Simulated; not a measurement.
# Elastic response of glassy 73SiO2-11CaO-11MgO-5SnO2 (mol %) (122 atoms)

Aim: relax glassy 73SiO2-11CaO-11MgO-5SnO2 (mol %) (122 atoms), then change its volume and shape to read moduli from the stress.

Program: an electronic-structure code. Level of theory: Kohn-Sham DFT, LDA, PAW (set soft_2), plane waves. Results are calculated unless marked as measured.

### Step 1. The starting structure

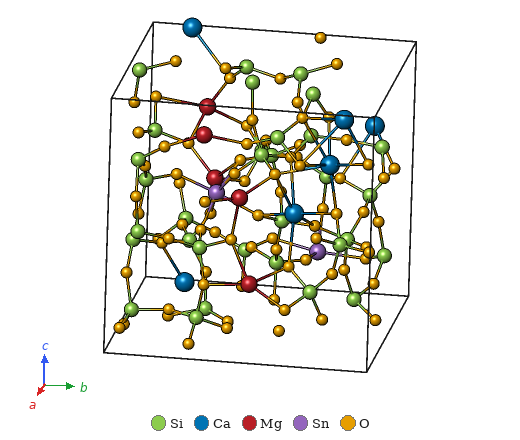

Start, viewed slightly off an axis; silicon green, calcium blue, magnesium red, tin purple, oxygen orange. Bonds to atoms that aren't drawn are left out. Some periodic images of atoms are drawn too.

The cell holds 122 atoms: 32 Si, 5 Ca, 5 Mg, 2 Sn and 78 O. Cell: a = 11.792 Å, b = 11.792 Å, c = 11.792 Å, α = 90.0°, β = 90.0°, γ = 90.0°. 122 atoms (32 Si, 5 Ca, 5 Mg, 2 Sn, 78 O) placed at random at 2.56 g/cm³, melted at 4000 K for 10 ps at fixed volume with the Morse and Coulomb pair potential with partial charges (Pedone, Malavasi, Menziani, Cormack and Segre, J. Phys. Chem. B 110, 11780 (2006)). Quenched from 4000 K to 300 K at 50 K/ps and fixed volume, held 10 ps at zero pressure.

What the set-up can't give: The quench rate of 50 K/ps is many orders above laboratory rates, so the cell is likely richer in defects and strain than a real sample. The starting topology of bonds comes from the classical model, and needn't be the one that DFT or experiment would give. Only the Γ point is sampled.

### Step 2. Single point at the start

The forces at the start show how far the geometry lies from a minimum of this functional.

input.yaml

```yaml
crystal:
  lattice:
    - [11.79248, 0.0, 0.0]
    - [0.0, 11.79248, 0.0]
    - [0.0, 0.0, 11.79248]
  atoms:
    - { symbol: Si, position: [0.32698, 0.51329, 0.61361] }
    - { symbol: Si, position: [0.05152, 0.6833, 0.46069] }
    - { symbol: Si, position: [0.46228, 0.95222, 0.72062] }
    - { symbol: Si, position: [0.21243, 0.39085, 0.91757] }
    - { symbol: Si, position: [0.80392, 0.32236, 0.37988] }
    - { symbol: Si, position: [0.30663, 0.54032, 0.18957] }
    - { symbol: Si, position: [0.40314, 0.22299, 0.28088] }
    - { symbol: Si, position: [0.80629, 0.3177, 0.10524] }
    - { symbol: Si, position: [0.95394, 0.62767, 0.87986] }
    - { symbol: Si, position: [0.5162, 0.03085, 0.96836] }
    - { symbol: Si, position: [0.63357, 0.47861, 0.99012] }
    - { symbol: Si, position: [0.8749, 0.09023, 0.72859] }
    - { symbol: Si, position: [0.70529, 0.72051, 0.98351] }
    - { symbol: Si, position: [0.43879, 0.29541, 0.0287] }
    - { symbol: Si, position: [0.63965, 0.08673, 0.57973] }
    - { symbol: Si, position: [0.60424, 0.03889, 0.32977] }
    - { symbol: Si, position: [0.08888, 0.44061, 0.55464] }
    - { symbol: Si, position: [0.10967, 0.39156, 0.16771] }
    - { symbol: Si, position: [0.44485, 0.82797, 0.34278] }
    - { symbol: Si, position: [0.13492, 0.16627, 0.28218] }
    - { symbol: Si, position: [0.44308, 0.57672, 0.39637] }
    - { symbol: Si, position: [0.33245, 0.61534, 0.9432] }
    - { symbol: Si, position: [0.9488, 0.10804, 0.46919] }
    - { symbol: Si, position: [0.77118, 0.7417, 0.22661] }
    - { symbol: Si, position: [0.73528, 0.06071, 0.09467] }
    - { symbol: Si, position: [0.35182, 0.8463, 0.08123] }
    - { symbol: Si, position: [0.22548, 0.05252, 0.64649] }
    - { symbol: Si, position: [0.6693, 0.52629, 0.71903] }
    - { symbol: Si, position: [0.12856, 0.92279, 0.19214] }
    - { symbol: Si, position: [0.46255, 0.68123, 0.74452] }
    - { symbol: Si, position: [0.20897, 0.87364, 0.44885] }
    - { symbol: Si, position: [0.84833, 0.86151, 0.44516] }
    [... 84 atom lines left out ...]
    - { symbol: O, position: [0.21444, 0.17969, 0.60203] }
    - { symbol: O, position: [0.89282, 0.96644, 0.78189] }
    - { symbol: O, position: [0.40642, 0.40712, 0.61088] }
    - { symbol: O, position: [0.13961, 0.0394, 0.75205] }
    - { symbol: O, position: [0.64224, 0.01946, 0.0069] }
    - { symbol: O, position: [0.02595, 0.64018, 0.99561] }
kpoints:
  mp_grid: { grid: [1, 1, 1] }
hamiltonian:
  xc: lda
scf:
  occupations: { method: gaussian, width: 0.025 }
output:
  forces: true
```

Command:

```
dft run input.yaml --threads 4 --pin off --max-ram 8192MiB --backend cpu --events-out ev --progress --plain --runs-dir out
```

Numbers of over 12 decimals in the logs are rounded to 6 here.

Log:

```text
[...]
Pseudopotentials: kind: paw
Pseudopotential: Si, paw, valence charge 4, recommended cutoff 420 eV (normal), Si.paw
Pseudopotential: Ca, paw, valence charge 10, recommended cutoff 420 eV (normal), Ca.paw
Pseudopotential: Mg, paw, valence charge 10, recommended cutoff 420 eV (normal), Mg.paw
Pseudopotential: Sn, paw, valence charge 14, recommended cutoff 420 eV (normal), Sn.paw
Pseudopotential: O, paw, valence charge 6, recommended cutoff 420 eV (normal), O.paw
[...]
Crystal: 122 atoms, lattice volume = 1639.893 Å³
Basis set: ecut = 420 eV, 31967 PW (Γ)
Bands: 484, of which v1, the nominal top of the filled ones, is band 362 counted from 1 (361 counted from 0)
Symmetry: 1 space group operations
Space group: P1 (ITA 1), of the structure as read, at distance tolerance 1.2e-4 Å
k-points: 1
[...]
Initial density: superposition of atomic densities (neutral atoms: chi_scale 0, normalization atom), corrected by the library's trained network
Initial wavefunctions: pseudopotential atomic-orbital guess
[...]
SCF iter   1: F=—  HF=-93048.075380 eV  |F-HF|=—  |Δ(HF+E_count)|=         —  Δρ=1.38e-2  dr2=2.86e0  ethr=1.77e-3  ⟨swp⟩=8.0  Hψ=2653  notcnv=0  defer=106
preconditioner: auto → Resta (q_TF=auto, 2.381 Å⁻¹)  ε∞=3.3  [insulator: Δε(μ)=2.634 eV  Ē_g=15.765 eV  σ=0.025 eV  W_gap=1.00  n_scr=364 (ndim 8)  ℏωp=23.8 eV  f_vac=0.152  D(μ)=0.00/eV (n_scr^D=0)  ε∞_Penn≈3.3]
SCF iter   2: F=—  HF=-93047.253449 eV  |F-HF|=—  |Δ(HF+E_count)|=   8.22e-1  Δρ=3.94e-3  dr2=1.12e-1  ethr=3.95e-4  ⟨swp⟩=2.0  Hψ=799  notcnv=0  defer=116
SCF iter   3: F=—  HF=-93047.222064 eV  |F-HF|=—  |Δ(HF+E_count)|=   3.14e-2  Δρ=1.72e-3  dr2=3.62e-2  ethr=1.55e-5  ⟨swp⟩=2.0  Hψ=710  notcnv=0  defer=52
automatic band count: iteration 3 solves 420 bands in place of 484: the levels show a gap, and the empty bands left out lie too high to hold charge; the band table lists the bands solved (type scf.n_extra_bands for more)
SCF iter   4: F=—  HF=-93047.212365 eV  |F-HF|=—  |Δ(HF+E_count)|=   9.70e-3  Δρ=6.84e-4  dr2=6.53e-3  ethr=5.00e-6  ⟨swp⟩=2.0  Hψ=711  notcnv=0  defer=52
SCF iter   5: F=—  HF=-93047.211031 eV  |F-HF|=—  |Δ(HF+E_count)|=   1.33e-3  Δρ=1.61e-4  dr2=5.18e-4  ethr=9.02e-7  ⟨swp⟩=2.0  Hψ=623  notcnv=0  defer=52
[...]
SCF iter   9: F=—  HF=-93047.211213 eV  |F-HF|=—  |Δ(HF+E_count)|=   1.29e-6  Δρ=7.25e-6  dr2=7.54e-7  ethr=2.31e-10  ⟨swp⟩=2.0  Hψ=639  notcnv=0  defer=52
SCF iter  10: F=-93047.211213 eV  HF=-93047.211213 eV  |F-HF|=2.61e-8  |Δ(HF+E_count)|=   2.79e-8  Δρ=1.46e-6  dr2=5.16e-8  ethr=1.38e-11  ⟨swp⟩=3.0  Hψ=1757  notcnv=0
SCF 1 converged in 10 iterations: F = -93047.211213 eV  dr2 = 5.16e-8
[...]
SCF converged after 10 iterations
Free energy (F): -93047.211213 eV
Harris-Foulkes:  -93047.211213 eV  (|F-HF|=2.61e-8)
Internal energy: -93047.211213 eV  (E = F + TS)
E sigma→0 (E₀):  -93047.211213 eV
Fermi energy:    5.179741 eV
--- Per-component energies (eV) ---
[...]
Σ components = -93047.211213   (vs F -93047.211213, Δ=0.00e0)
--- Forces (eV/Å), atoms counted from 1 ---
  atom   1  Si    -0.52648573     0.11334098    -3.58586374
  atom   2  Si    -0.20440369     1.88374167    -1.27305945
  atom   3  Si     0.65054638     0.59427159    -1.07752708
  atom   4  Si     1.00692954     0.83619636     1.60496186
[...]
atom 122  O      0.73050330     0.41932430    -0.40020483
  max |Σ_I F_I| component: 3.48e-4 eV/Å
```

Elapsed: 8.7 s, on 4 threads of AMD EPYC 9R45, shared host; peak memory 2.3 GiB; 32 s of CPU time.

Reading the cycles: dr2 is the Hartree energy of the density residual (eV), the measure of convergence; HF is the Harris–Foulkes estimate of the energy, which meets the free energy F at convergence.

The r.m.s. force at the start is 1.2 eV/Å.

### Step 3. Cell and atoms relaxed

The cell is relaxed with the atoms, since the starting lattice needn't suit this functional.

input.yaml

```yaml
crystal:
  lattice:
    - [11.79248, 0.0, 0.0]
    - [0.0, 11.79248, 0.0]
    - [0.0, 0.0, 11.79248]
  atoms:
    [... the 122 atom lines of step 2 ...]
kpoints:
  mp_grid: { grid: [1, 1, 1] }
hamiltonian:
  xc: lda
scf:
  occupations: { method: gaussian, width: 0.025 }
output:
  forces: true
relax:
  f_tol: 0.05
  max_steps: 150
  cell: {}
```

Log:

```text
[...]
Crystal: 122 atoms, lattice volume = 1639.893 Å³
Basis set: ecut = 420 eV, 31967 PW (Γ)
Bands: 484, of which v1, the nominal top of the filled ones, is band 362 counted from 1 (361 counted from 0)
Symmetry: 1 space group operations
[...]
k-points: 1
[...]
SCF iter   1: F=—  HF=-93048.075380 eV  |F-HF|=—  |Δ(HF+E_count)|=         —  Δρ=1.38e-2  dr2=2.86e0  ethr=1.77e-3  ⟨swp⟩=8.0  Hψ=2653  notcnv=0  defer=106
[...]
SCF iter  10: F=-93047.211213 eV  HF=-93047.211213 eV  |F-HF|=2.64e-8  |Δ(HF+E_count)|=   3.41e-8  Δρ=1.46e-6  dr2=5.19e-8  ethr=1.38e-11  ⟨swp⟩=3.0  Hψ=1810  notcnv=0
SCF 1 converged in 10 iterations: F = -93047.211213 eV  dr2 = 5.19e-8
[...]
relax step   1: F+E_penalty+E_count = -93047.21121263 eV  Δ(F+E_penalty+E_count) = +0.000e0 eV  max|allowed force component| = 4.491e0 eV/Å  Δτ_max = 0.0000 Å  P = -1.924 GPa  Ω = 1639.893 Å³  (10 SCF iters, dr2 threshold 1.00e-7 eV, accepted)
[... from here on, the SCF cycles and remarks between the steps are left out ...]
relax step   2: F+E_penalty+E_count = -93053.04133024 eV  Δ(F+E_penalty+E_count) = -5.830e0 eV  max|allowed force component| = 3.123e0 eV/Å  Δτ_max = 0.1951 Å  P = -0.247 GPa  Ω = 1596.514 Å³  energy of the carried Pulay correction = +2.149e-1 eV  (8 SCF iters, dr2 threshold 1.22e-5 eV, accepted)
relax step   3: F+E_penalty+E_count = -93056.03855942 eV  Δ(F+E_penalty+E_count) = -2.997e0 eV  max|allowed force component| = 1.107e0 eV/Å  Δτ_max = 0.1963 Å  P = +0.688 GPa  Ω = 1567.616 Å³  energy of the carried Pulay correction = +3.614e-1 eV  (8 SCF iters, dr2 threshold 1.22e-5 eV, accepted)
relax step   4: F+E_penalty+E_count = -93056.95992287 eV  Δ(F+E_penalty+E_count) = -9.214e-1 eV  max|allowed force component| = 5.971e-1 eV/Å  Δτ_max = 0.2000 Å  P = +0.667 GPa  Ω = 1560.862 Å³  energy of the carried Pulay correction = +3.960e-1 eV  (7 SCF iters, dr2 threshold 1.22e-5 eV, accepted)
relax step   5: F+E_penalty+E_count = -93057.30094413 eV  Δ(F+E_penalty+E_count) = -3.410e-1 eV  max|allowed force component| = 4.106e-1 eV/Å  Δτ_max = 0.1648 Å  P = -0.149 GPa  Ω = 1562.951 Å³  energy of the carried Pulay correction = +3.852e-1 eV  (7 SCF iters, dr2 threshold 1.22e-5 eV, accepted)
relax step   6: F+E_penalty+E_count = -93057.51434779 eV  Δ(F+E_penalty+E_count) = -2.134e-1 eV  max|allowed force component| = 4.691e-1 eV/Å  Δτ_max = 0.2000 Å  P = -0.062 GPa  Ω = 1562.784 Å³  energy of the carried Pulay correction = +3.861e-1 eV  (7 SCF iters, dr2 threshold 1.05e-5 eV, accepted)
relax step   7: F+E_penalty+E_count = -93057.62831796 eV  Δ(F+E_penalty+E_count) = -1.140e-1 eV  max|allowed force component| = 2.326e-1 eV/Å  Δτ_max = 0.0621 Å  P = -0.016 GPa  Ω = 1561.861 Å³  energy of the carried Pulay correction = +3.908e-1 eV  (7 SCF iters, dr2 threshold 1.22e-5 eV, accepted)
relax step   8: F+E_penalty+E_count = -93057.65336551 eV  Δ(F+E_penalty+E_count) = -2.505e-2 eV  max|allowed force component| = 4.368e-1 eV/Å  Δτ_max = 0.2000 Å  P = -0.086 GPa  Ω = 1566.547 Å³  energy of the carried Pulay correction = +3.668e-1 eV  (8 SCF iters, dr2 threshold 3.38e-6 eV, accepted)
relax step   9: F+E_penalty+E_count = -93057.73163105 eV  Δ(F+E_penalty+E_count) = -7.827e-2 eV  max|allowed force component| = 1.442e-1 eV/Å  Δτ_max = 0.0734 Å  P = +0.067 GPa  Ω = 1563.876 Å³  energy of the carried Pulay correction = +3.805e-1 eV  (7 SCF iters, dr2 threshold 1.19e-5 eV, accepted)
relax step  10: F+E_penalty+E_count = -93057.73588019 eV  Δ(F+E_penalty+E_count) = -4.249e-3 eV  max|allowed force component| = 2.802e-1 eV/Å  Δτ_max = 0.2000 Å  P = -0.028 GPa  Ω = 1565.664 Å³  energy of the carried Pulay correction = +3.713e-1 eV  (8 SCF iters, dr2 threshold 1.30e-6 eV, accepted)
relax step  11: F+E_penalty+E_count = -93057.65692427 eV  Δ(F+E_penalty+E_count) = +7.896e-2 eV  max|allowed force component| = 3.494e-1 eV/Å  Δτ_max = 0.2000 Å  P = +0.108 GPa  Ω = 1565.157 Å³  energy of the carried Pulay correction = +3.739e-1 eV  (8 SCF iters, dr2 threshold 4.91e-6 eV, rejected (line search))
relax step  12: F+E_penalty+E_count = -93057.77344182 eV  Δ(F+E_penalty+E_count) = -3.756e-2 eV  max|allowed force component| = 7.682e-2 eV/Å  Δτ_max = 0.0761 Å  P = +0.016 GPa  Ω = 1567.314 Å³  energy of the carried Pulay correction = +3.629e-1 eV  (12 SCF iters, accepted)
relax step  13: F+E_penalty+E_count = -93057.78473366 eV  Δ(F+E_penalty+E_count) = -1.129e-2 eV  max|allowed force component| = 8.245e-2 eV/Å  Δτ_max = 0.1000 Å  P = +0.082 GPa  Ω = 1566.546 Å³  energy of the carried Pulay correction = +3.668e-1 eV  (8 SCF iters, dr2 threshold 3.69e-7 eV, accepted)
relax step  14: F+E_penalty+E_count = -93057.78128399 eV  Δ(F+E_penalty+E_count) = +3.450e-3 eV  max|allowed force component| = 8.020e-2 eV/Å  Δτ_max = 0.0331 Å  P = -0.049 GPa  Ω = 1568.060 Å³  energy of the carried Pulay correction = +3.591e-1 eV  (7 SCF iters, dr2 threshold 4.25e-7 eV, accepted)
relax step  15: F+E_penalty+E_count = -93057.78191422 eV  Δ(F+E_penalty+E_count) = -6.302e-4 eV  max|allowed force component| = 3.818e-2 eV/Å  Δτ_max = 0.0126 Å  P = -0.028 GPa  Ω = 1568.228 Å³  energy of the carried Pulay correction = +3.582e-1 eV  (7 SCF iters, dr2 threshold 4.02e-7 eV, accepted)
relax step  16: F+E_penalty+E_count = -93057.54785078 eV  Δ(F+E_penalty+E_count) = +2.341e-1 eV  max|allowed force component| = 3.809e-2 eV/Å  Δτ_max = 0.0000 Å  P = -0.305 GPa  Ω = 1568.228 Å³  stress off target by 4.28e-1 GPa  SCF on the basis re-selected at this cell (its energy is not comparable with the rows above)  (7 SCF iters)
relax step  17: F+E_penalty+E_count = -93057.58776649 eV  Δ(F+E_penalty+E_count) = -3.992e-2 eV  max|allowed force component| = 5.247e-2 eV/Å  Δτ_max = 0.0130 Å  P = +0.140 GPa  Ω = 1561.662 Å³  energy of the carried Pulay correction = +3.277e-2 eV  (7 SCF iters, dr2 threshold 4.59e-7 eV, accepted)
relax step  18: F+E_penalty+E_count = -93057.58522542 eV  Δ(F+E_penalty+E_count) = +2.541e-3 eV  max|allowed force component| = 3.821e-2 eV/Å  Δτ_max = 0.0089 Å  P = +0.041 GPa  Ω = 1562.620 Å³  energy of the carried Pulay correction = +2.805e-2 eV  (6 SCF iters, dr2 threshold 1.72e-7 eV, accepted)
relax step  19: F+E_penalty+E_count = -93057.55207607 eV  Δ(F+E_penalty+E_count) = +3.315e-2 eV  max|allowed force component| = 3.826e-2 eV/Å  Δτ_max = 0.0000 Å  P = +0.023 GPa  Ω = 1562.620 Å³  stress off target by 3.06e-2 GPa  SCF on the basis re-selected at this cell (its energy is not comparable with the rows above)  (6 SCF iters)
[...]
SCF converged after 6 iterations
Free energy (F): -93057.552076 eV
[...]
Internal energy: -93057.552076 eV  (E = F + TS)
E sigma→0 (E₀):  -93057.552076 eV
Fermi energy:    5.799242 eV
[...]
--- Forces (eV/Å), atoms counted from 1 ---
  atom   1  Si     0.00337103     0.00034974     0.02039399
  atom   2  Si     0.00207991    -0.00595183    -0.00154293
  atom   3  Si    -0.00107194    -0.01153519     0.00943744
  atom   4  Si    -0.00784210    -0.00861517     0.00731497
  atom   5  Si    -0.01556307    -0.00338018    -0.00635120
  atom   6  Si    -0.00865196     0.00206717     0.00105675
  atom   7  Si     0.00379443    -0.00585706    -0.00240741
  atom   8  Si     0.00060802    -0.00031753    -0.00551166
  atom   9  Si    -0.00092335     0.01012188     0.01143779
  atom  10  Si    -0.00520827     0.00008328    -0.00091921
  atom  11  Si     0.00161241    -0.00276289     0.00273873
  atom  12  Si    -0.00423018     0.00304493     0.00376807
  atom  13  Si     0.00643406     0.00604517    -0.00280899
  atom  14  Si     0.00214107     0.00422531    -0.00437551
[...]
atom 121  O     -0.00166859    -0.00077505    -0.00855037
  atom 122  O      0.00253174    -0.00356423     0.00233923
  max |Σ_I F_I| component: 1.68e-4 eV/Å
--- Stress (GPa, compression-positive) ---
        0.030067      -0.001418       0.002379
       -0.001418       0.021848       0.002243
        0.002379       0.002243       0.017607
  P = ⅓ Tr σ = 0.0232 GPa (0.232 kbar)
--- Relaxed structure (17 steps of the walk, 16 accepted, 2 SCFs on fresh bases) ---
  F+E_penalty+E_count = -93057.55207607 eV   max|allowed force component| = 3.826e-2 eV/Å   (the final SCF, on the basis selected at the relaxed cell)
  cell:  # Å, volume = 1562.6198 Å³
    - [11.915979, -0.113283, 0.00206988]
    - [-0.113283, 11.505897, 0.025995]
    - [0.00206988, 0.025995, 11.398455]
  atoms:
    - { symbol: Si, position: [0.322706, 0.514736, 0.606124] }
    - { symbol: Si, position: [0.045783, 0.683809, 0.462713] }
    - { symbol: Si, position: [0.473536, 0.957150, 0.719155] }
    - { symbol: Si, position: [0.215007, 0.387585, 0.919787] }
[...]
- { symbol: O, position: [0.030746, 0.642967, 0.977880] }
```

Run time: 2.6 min. Hardware: 4 threads; peak memory 2.4 GiB.

The relaxation converged after 17 steps, with a largest force component of 0.038 eV/Å.

### Step 4. Single point at the relaxed geometry

One more single point at the end of the walk gives the fuller output and checks the residual forces.

input.yaml

```yaml
crystal:
  lattice:
    - [11.91598, -0.11328, 0.00207]
    - [-0.11328, 11.5059, 0.02599]
    - [0.00207, 0.02599, 11.39846]
  atoms:
    - { symbol: Si, position: [0.32271, 0.51474, 0.60612] }
    - { symbol: Si, position: [0.04578, 0.68381, 0.46271] }
    - { symbol: Si, position: [0.47354, 0.95715, 0.71916] }
    - { symbol: Si, position: [0.21501, 0.38759, 0.91979] }
    - { symbol: Si, position: [0.79336, 0.33254, 0.38591] }
    - { symbol: Si, position: [0.2984, 0.54325, 0.19147] }
    [... 110 atom lines left out ...]
    - { symbol: O, position: [0.22242, 0.17731, 0.60633] }
    - { symbol: O, position: [0.87731, 0.96902, 0.74546] }
    - { symbol: O, position: [0.39392, 0.39587, 0.60909] }
    - { symbol: O, position: [0.14326, 0.03054, 0.75225] }
    - { symbol: O, position: [0.64766, 0.02603, 0.00378] }
    - { symbol: O, position: [0.03075, 0.64297, 0.97788] }
kpoints:
  mp_grid: { grid: [1, 1, 1] }
hamiltonian:
  xc: lda
scf:
  occupations: { method: gaussian, width: 0.025 }
output:
  forces: true
  stress: true
  populations: true
  dos:
    method: { smearing: { sigma: 0.1 } }
    de: 0.1
    projected: { site_lists: { Ca: [Ca], Mg: [Mg], O: [O], Si: [Si], Sn: [Sn] } }
  eigenvalues: true
  write_density: true
  write_potential: true
  volumetric_format: npy
```

Log:

```text
[...]
Crystal: 122 atoms, lattice volume = 1562.621 Å³
Basis set: ecut = 420 eV, 30491 PW (Γ)
Bands: 484, of which v1, the nominal top of the filled ones, is band 362 counted from 1 (361 counted from 0)
Symmetry: 1 space group operations
[...]
k-points: 1
[...]
SCF iter   1: F=—  HF=-93058.387719 eV  |F-HF|=—  |Δ(HF+E_count)|=         —  Δρ=1.40e-2  dr2=2.75e0  ethr=1.77e-3  ⟨swp⟩=7.0  Hψ=2447  notcnv=0  defer=101
[...]
SCF iter  10: F=-93057.552057 eV  HF=-93057.552057 eV  |F-HF|=2.48e-8  |Δ(HF+E_count)|=   3.53e-8  Δρ=1.56e-6  dr2=5.16e-8  ethr=1.38e-11  ⟨swp⟩=20.0  Hψ=4743  notcnv=0
SCF 1 converged in 10 iterations: F = -93057.552057 eV  dr2 = 5.16e-8
[...]
SCF converged after 10 iterations
Free energy (F): -93057.552057 eV
[...]
Internal energy: -93057.552057 eV  (E = F + TS)
E sigma→0 (E₀):  -93057.552057 eV
Fermi energy:    5.798884 eV
[...]
--- Forces (eV/Å), atoms counted from 1 ---
  atom   1  Si     0.00073747    -0.00405459     0.02056461
  atom   2  Si     0.00289735    -0.00514089     0.00246622
  atom   3  Si    -0.00436459    -0.01222947     0.00761969
  atom   4  Si    -0.01130211    -0.01059154     0.00601810
  atom   5  Si    -0.01456687    -0.00299399    -0.00630739
  atom   6  Si    -0.00353062     0.00334173     0.00105560
  atom   7  Si     0.00402705    -0.00231350    -0.00620901
  atom   8  Si     0.00299940    -0.00094926    -0.00742060
  atom   9  Si     0.00177904     0.00722015     0.00917680
  atom  10  Si    -0.00770526    -0.00043041    -0.00025710
  atom  11  Si    -0.00006757    -0.00471288     0.00120195
  atom  12  Si    -0.00359693     0.00579656     0.00406819
  atom  13  Si     0.00461224     0.00287791    -0.00001368
  atom  14  Si     0.00081362     0.00509952    -0.00425273
[...]
atom 121  O      0.00114794    -0.00117447    -0.00793262
  atom 122  O      0.00188113    -0.00335388     0.00216914
  max |Σ_I F_I| component: 3.57e-4 eV/Å
--- Stress (GPa, compression-positive) ---
        0.029612      -0.002098       0.003052
       -0.002098       0.021937       0.003004
        0.003052       0.003004       0.018371
  P = ⅓ Tr σ = 0.0233 GPa (0.233 kbar)
--- Band table (eV) ---
[...]
--- Löwdin populations: 122 sites ---
  site symbol       q [e]
     0     Si      2.3388
     1     Si      2.3301
     2     Si      2.2459
[...]
121      O      6.8200
  spilling = 0.012958 (of n_electrons = 724.000000)
```

Run time: 14 s. Hardware: 4 threads; peak memory 2.3 GiB; 52 s of CPU time.

Read from the output:

* free energy: -93057.5521 eV
* free energy per atom: -762.7668 eV/atom
* SCF cycles: 10
* pressure: 0.02331 GPa
* r.m.s. force component: 0.00667 eV/Å
* longest force: 0.04469 eV/Å
* Fermi energy: 5.799 eV
* gap (highest filled to lowest empty level): 3.871 eV
* spilling of the projection: 0.01296

[end of part 1 of 3]

[Logs are printed without paths, hosts, clocks, repeated set-up lines and the standing remarks that a program may print on its own settings, such as how far it seeks lower states.]

[Hosts, paths, dates, database ids (printed as entryN), source tags and the programs' standing remarks are cut or masked in the printed files.]
